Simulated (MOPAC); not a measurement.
# RM1 run of C7H8O (o-cresol)

What is the adiabatic ionisation energy of C7H8O (o-cresol) at RM1? 

The calculation is run with MOPAC 23.2.5.

11 further runs of the same task are left out: 11 set aside as unsound or not needed.

**Measured values to compare with.**

From CRC Handbook of Chemistry and Physics, for the gas at 298.15 K: heat of formation -30.7 kcal/mol.

How close the calculation comes is told below.

**1. Starting point**

The species is C7H8O (16 atoms), meant as a singlet with charge 0. As SMILES, `Cc1ccccc1O`. All atoms were displaced at random from a relaxed shape. The run starts from this shape.

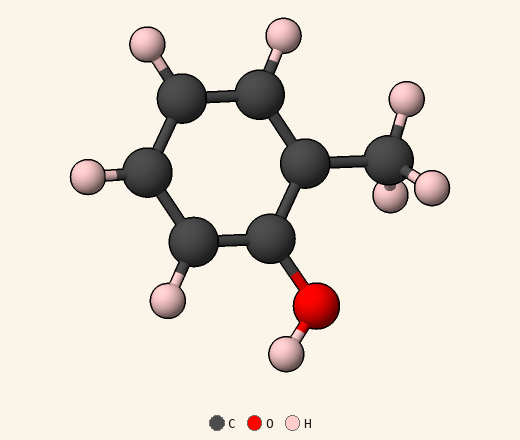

The structure, seen from a chosen angle (carbon dark grey, oxygen red, hydrogen pink).

**2. A structure relaxation at RM1**

Contents of run.mop:

```
rm1 cycles=300 disp precise gnorm=0.02 gradients singlet aux(precision=9) threads=1


C 1.102416 1 -1.882987 1 0.375728 1
C 0.486686 1 -0.564430 1 0.041621 1
C 1.157178 1 0.407698 1 -0.679468 1
C 0.572020 1 1.625803 1 -0.993610 1
C -0.719788 1 1.902294 1 -0.589279 1
C -1.386144 1 0.945084 1 0.172971 1
C -0.817140 1 -0.260234 1 0.484659 1
O -1.459813 1 -1.222373 1 1.207236 1
H 1.135206 1 -2.016053 1 1.469078 1
H 2.097081 1 -1.947108 1 -0.005750 1
H 0.486847 1 -2.671855 1 -0.018357 1
H 2.155798 1 0.220050 1 -1.043296 1
H 1.105051 1 2.364203 1 -1.561329 1
H -1.187639 1 2.837569 1 -0.807945 1
H -2.401331 1 1.151363 1 0.511993 1
H -2.348812 1 -0.904743 1 1.454200 1
```

Run with:

```console
$ mopac run.mop
```

run.out:

```text
MOPAC v23.2.5
RM1 CALCULATION RESULTS
[...]
 *  GNORM      - EXIT WHEN GRADIENT NORM DROPS BELOW 0.020
[...]
           Empirical Formula: C7 H8 O  =    16 atoms
      MOLECULAR POINT GROUP   :   Cs
[...]
 CYCLE:     1 TIME:   0.008 TIME LEFT:  2.00D  GRAD.:    79.069 HEAT: -29.13186
[...]
 CYCLE:    47 TIME:   0.008 TIME LEFT:  2.00D  GRAD.:     0.016 HEAT: -31.80066
[...]
     SCF FIELD WAS ACHIEVED
[...]
                              SUM =        -31.80066 KCAL/MOL = FINAL HEAT OF FORMATION
          TOTAL ENERGY            =      -1306.70720 EV
          ELECTRONIC ENERGY       =      -5681.38033 EV
          CORE-CORE REPULSION     =       4374.67312 EV
          COSMO AREA              =        146.28 SQUARE ANGSTROMS
          COSMO VOLUME            =        139.57 CUBIC ANGSTROMS
          GRADIENT NORM           =          0.01567          =       0.00392 PER ATOM
          IONIZATION POTENTIAL    =          8.787307 EV
          HOMO LUMO ENERGIES (EV) =         -8.787  0.600
          NO. OF FILLED LEVELS    =         21
          MOLECULAR WEIGHT        =        108.1396         POINT GROUP:  Cs
[...]
                             CARTESIAN COORDINATES
   1    C        1.096311303    -1.865672248     0.384018621
   2    C        0.480099014    -0.557584811     0.048211537
   3    C        1.164078957     0.397247087    -0.691949236
   4    C        0.571452053     1.618562510    -0.998125648
   5    C       -0.716838057     1.897602892    -0.564754119
   6    C       -1.426093878     0.961729377     0.177577423
   7    C       -0.821369399    -0.258381160     0.477722209
   8    O       -1.442331360    -1.228083214     1.196642841
   9    H        1.149314384    -2.015983818     1.473553935
  10    H        2.118699169    -1.978006623    -0.004333408
  11    H        0.505991644    -2.702273402    -0.021069813
  12    H        2.181140999     0.191996593    -1.040987675
  13    H        1.124126291     2.359357615    -1.582068550
[...]
              NET ATOMIC CHARGES AND DIPOLE CONTRIBUTIONS
  ATOM NO.   TYPE          CHARGE      No. of ELECS.   s-Pop       p-Pop
    1          C          -0.131572        4.1316     1.14095     2.99063
    2          C          -0.083439        4.0834     1.16903     2.91441
    3          C          -0.062871        4.0629     1.17692     2.88595
    4          C          -0.154823        4.1548     1.17793     2.97689
    5          C          -0.046443        4.0464     1.17401     2.87243
    6          C          -0.222247        4.2222     1.17902     3.04323
    7          C           0.118921        3.8811     1.16735     2.71373
    8          O          -0.267409        6.2674     1.84109     4.42632
    9          H           0.072845        0.9272     0.92715
   10          H           0.059190        0.9408     0.94081
   11          H           0.072746        0.9273     0.92725
   12          H           0.106759        0.8932     0.89324
[...]
 DIPOLE           X         Y         Z       TOTAL
 POINT-CHG.    -0.006     0.286    -0.128     0.314
 HYBRID        -0.615     0.403     0.083     0.740
 SUM           -0.622     0.689    -0.045     0.929
[...]
 * JOB ENDED NORMALLY *
[...]
```

Wall time 0.39 s (1 thread of AMD EPYC 7R43 (Zen 3), shared host).

Step by step:

```
step  energy from the first frame kept (eV)  largest force (eV/Å)
   0                                 0.0000                1.5396
   2                                -0.0848                0.7457
   4                                -0.0925                0.8663
   6                                -0.1091                0.4318
   8                                -0.1125                0.3063
  10                                -0.1148                0.0641
  12                                -0.1152                0.0798
  14                                -0.1155                0.0353
  16                                -0.1155                0.0861
  18                                -0.1156                0.0123
  20                                -0.1157                0.0113
  22                                -0.1157                0.0058
  24                                -0.1157                0.0072
  26                                -0.1157                0.0045
  28                                -0.1157                0.0029
  30                                -0.1157                0.0025
  32                                -0.1157                0.0014
  34                                -0.1157                0.0012
  36                                -0.1157                0.0007
  38                                -0.1157                0.0007
  40                                -0.1157                0.0008
  42                                -0.1157                0.0004
  44                                -0.1157                0.0005
  46                                -0.1157                0.0004
```

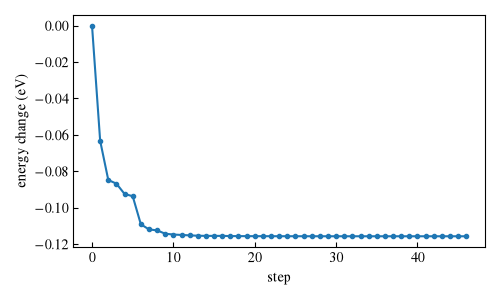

Energy along the run.

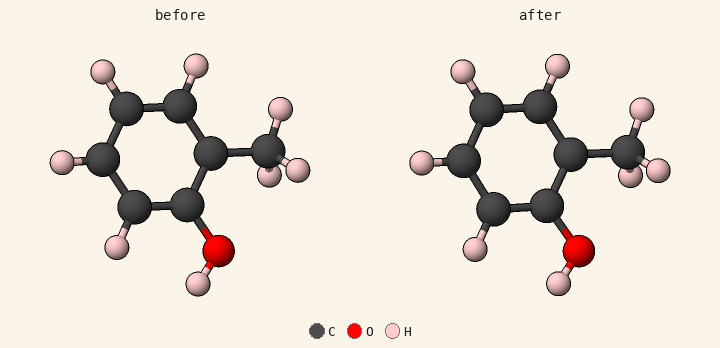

Before and after, at one scale.

After the run. Bond lengths: C1–C2 1.484 Å, C2–C3 1.388 Å, C3–C4 1.392 Å, C4–C5 1.388 Å, C5–C6 1.389 Å, C2–C7 1.403 Å, C6–C7 1.394 Å, C7–O8 1.357 Å, C1–H9 1.101 Å, C1–H10 1.099 Å, C1–H11 1.101 Å, C3–H12 1.095 Å, C4–H13 1.093 Å, C5–H14 1.094 Å, C6–H15 1.093 Å, O8–H16 0.964 Å. Some angles: C1–C2–C3 121.5°, C1–C2–C7 120.3°, C3–C2–C7 118.3°, C2–C3–C4 120.7°, C3–C4–C5 120.2°, C4–C5–C6 120.4°, C5–C6–C7 118.9°, C2–C7–C6 121.5°, C2–C7–O8 115.7°, C6–C7–O8 122.7°.

**3. The doublet cation: a structure relaxation at RM1**

Contents of run.mop:

```
RM1 DISP GNORM=0.05 CHARGE=1 CYCLES=300 DOUBLET AUX(PRECISION=9) THREADS=1
RM1 optimise

C      1.096311 +1    -1.865672 +1     0.384019 +1
C      0.480099 +1    -0.557585 +1     0.048212 +1
C      1.164079 +1     0.397247 +1    -0.691949 +1
C      0.571452 +1     1.618563 +1    -0.998126 +1
C     -0.716838 +1     1.897603 +1    -0.564754 +1
C     -1.426094 +1     0.961729 +1     0.177577 +1
C     -0.821369 +1    -0.258381 +1     0.477722 +1
O     -1.442331 +1    -1.228083 +1     1.196643 +1
H      1.149314 +1    -2.015984 +1     1.473554 +1
H      2.118699 +1    -1.978007 +1    -0.004333 +1
H      0.505992 +1    -2.702273 +1    -0.021070 +1
H      2.181141 +1     0.191997 +1    -1.040988 +1
H      1.124126 +1     2.359358 +1    -1.582069 +1
H     -1.180234 +1     2.858714 +1    -0.806886 +1
H     -2.440461 +1     1.189588 +1     0.514997 +1
H     -2.321750 +1    -0.917209 +1     1.438280 +1
```

Run with:

```console
$ mopac run.mop
```

run.out:

```text
MOPAC v23.2.5
RM1 CALCULATION RESULTS
[...]
 *  GNORM      - EXIT WHEN GRADIENT NORM DROPS BELOW 0.050
[...]
           Empirical Formula: C7 H8 O  =    16 atoms
      MOLECULAR POINT GROUP   :   Cs
[...]
 CYCLE:     1 TIME:   0.023 TIME LEFT:  2.00D  GRAD.:   158.034 HEAT:  160.0734
[...]
 CYCLE:    32 TIME:   0.008 TIME LEFT:  2.00D  GRAD.:     0.047 HEAT:  155.0882
[...]
     SCF FIELD WAS ACHIEVED
[...]
                              SUM =        155.08824 KCAL/MOL = FINAL HEAT OF FORMATION
          TOTAL ENERGY            =      -1298.60293 EV
          ELECTRONIC ENERGY       =      -5657.37924 EV
          CORE-CORE REPULSION     =       4358.77630 EV
          COSMO AREA              =        146.71 SQUARE ANGSTROMS
          COSMO VOLUME            =        140.04 CUBIC ANGSTROMS
          GRADIENT NORM           =          0.04750          =       0.01187 PER ATOM
          IONIZATION POTENTIAL    =         14.621463 EV
          ALPHA SOMO LUMO (EV)    =        -14.621 -5.653
          BETA  SOMO LUMO (EV)    =        -15.060 -7.414
          NO. OF ALPHA ELECTRONS  =         21
          NO. OF BETA  ELECTRONS  =         20
          MOLECULAR WEIGHT        =        108.1396         POINT GROUP:  Cs
[...]
                             CARTESIAN COORDINATES
   1    C        1.106413592    -1.873462364     0.385016790
   2    C        0.506669381    -0.574529886     0.044383595
   3    C        1.179010254     0.391063211    -0.697417339
   4    C        0.581240145     1.608752819    -0.998794361
   5    C       -0.746594267     1.902242297    -0.552456001
   6    C       -1.449446416     0.990480569     0.175931359
   7    C       -0.840373083    -0.261891596     0.487497432
   8    O       -1.431514451    -1.206016635     1.179763790
   9    H        1.153515901    -2.029187389     1.478600535
  10    H        2.131861123    -2.003093884     0.003201824
  11    H        0.511467247    -2.716067855    -0.013067090
  12    H        2.200751087     0.188658336    -1.051895184
  13    H        1.124481567     2.363061788    -1.586119536
[...]
              NET ATOMIC CHARGES AND DIPOLE CONTRIBUTIONS
  ATOM NO.   TYPE          CHARGE      No. of ELECS.   s-Pop       p-Pop
    1          C          -0.220715        4.2207     1.15018     3.07054
    2          C           0.085724        3.9143     1.19673     2.71755
    3          C          -0.142641        4.1426     1.19084     2.95180
    4          C           0.027154        3.9728     1.20835     2.76450
    5          C           0.023438        3.9766     1.19653     2.78003
    6          C          -0.225051        4.2251     1.19444     3.03061
    7          C           0.242585        3.7574     1.20585     2.55157
    8          O          -0.139867        6.1399     1.82898     4.31089
    9          H           0.132169        0.8678     0.86783
   10          H           0.123435        0.8766     0.87657
   11          H           0.132321        0.8677     0.86768
   12          H           0.174995        0.8250     0.82501
[...]
 DIPOLE           X         Y         Z       TOTAL
 POINT-CHG.    -0.596     0.857    -0.138     1.053
 HYBRID        -0.748     0.300     0.188     0.828
 SUM           -1.344     1.157     0.049     1.774
[...]
                    (S**2)  =    0.846685
[...]
 * JOB ENDED NORMALLY *
[...]
```

Wall time 0.42 s (1 thread of AMD EPYC 7R43 (Zen 3), shared host).

The path in brief:

```
step  energy from the first frame kept (eV)  largest force (eV/Å)
   0                                 0.0000                4.1156
   2                                -0.0876                2.5196
   4                                -0.1929                1.2463
   6                                -0.2061                0.6059
   8                                -0.2147                0.1774
  10                                -0.2153                0.1909
  12                                -0.2158                0.0860
  14                                -0.2158                0.1086
  16                                -0.2160                0.0624
  18                                -0.2161                0.0259
  20                                -0.2162                0.0101
  22                                -0.2162                0.0043
  24                                -0.2162                0.0027
  26                                -0.2162                0.0018
  28                                -0.2162                0.0020
  30                                -0.2162                0.0013
  31                                -0.2162                0.0007
```

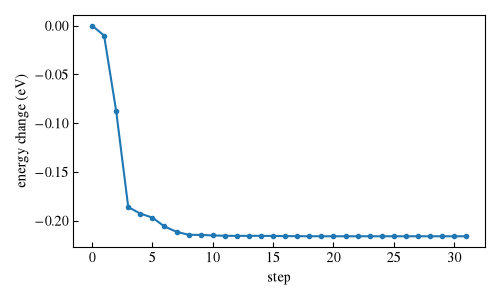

Energy along the run.

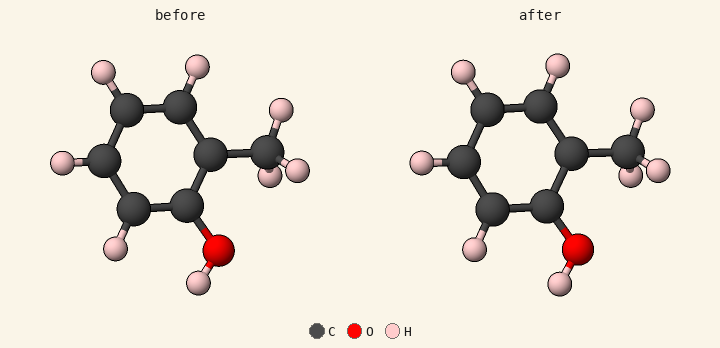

Before and after, at one scale.

After the run. Bond lengths: C1–C2 1.471 Å, C2–C3 1.391 Å, C3–C4 1.390 Å, C4–C5 1.431 Å, C5–C6 1.362 Å, C2–C7 1.452 Å, C6–C7 1.427 Å, C7–O8 1.312 Å, C1–H9 1.106 Å, C1–H10 1.102 Å, C1–H11 1.106 Å, C3–H12 1.100 Å, C4–H13 1.100 Å, C5–H14 1.101 Å, C6–H15 1.099 Å, O8–H16 0.977 Å. Some angles: C1–C2–C3 122.7°, C1–C2–C7 119.9°, C3–C2–C7 117.5°, C2–C3–C4 121.1°, C3–C4–C5 120.7°, C4–C5–C6 120.5°, C5–C6–C7 118.9°, C2–C7–C6 121.2°, C2–C7–O8 115.1°, C6–C7–O8 123.7°.

**4. Summary of results**

Level: RM1.

| quantity | value |
| --- | --- |
| run 1, RM1: total energy at the end | -48.02060 Eh |
| run 1, RM1: dipole moment | 0.93 D |
| run 1, RM1: HOMO energy | -8.79 eV |
| run 1, RM1: LUMO energy | 0.60 eV |
| run 1, RM1: HOMO–LUMO gap | 9.39 eV |
| run 1, RM1: heat of formation | -31.8 kcal/mol |
| doublet cation: total energy at the end | -47.72278 Eh |
| doublet cation: HOMO energy (over α and β) | -14.62 eV |
| doublet cation: LUMO energy (over α and β) | -7.41 eV |
| doublet cation: heat of formation | 155.1 kcal/mol |
| doublet cation: ⟨S²⟩ | 0.847 |
| adiabatic ionisation energy (to the doublet cation, no zero-point term) | 8.104 eV |

In words: The adiabatic ionisation energy (to the doublet cation, no zero-point term) is 8.10 eV (782 kJ/mol). The optimisation (run 1, RM1) took 46 steps and changed the energy by -0.116 eV. The measured heat of formation at 298 K is -30.7 kcal/mol (CRC Handbook of Chemistry and Physics); the method is off by -1.1 kcal/mol. The optimisation (doublet cation) took 31 steps and changed the energy by -0.216 eV.
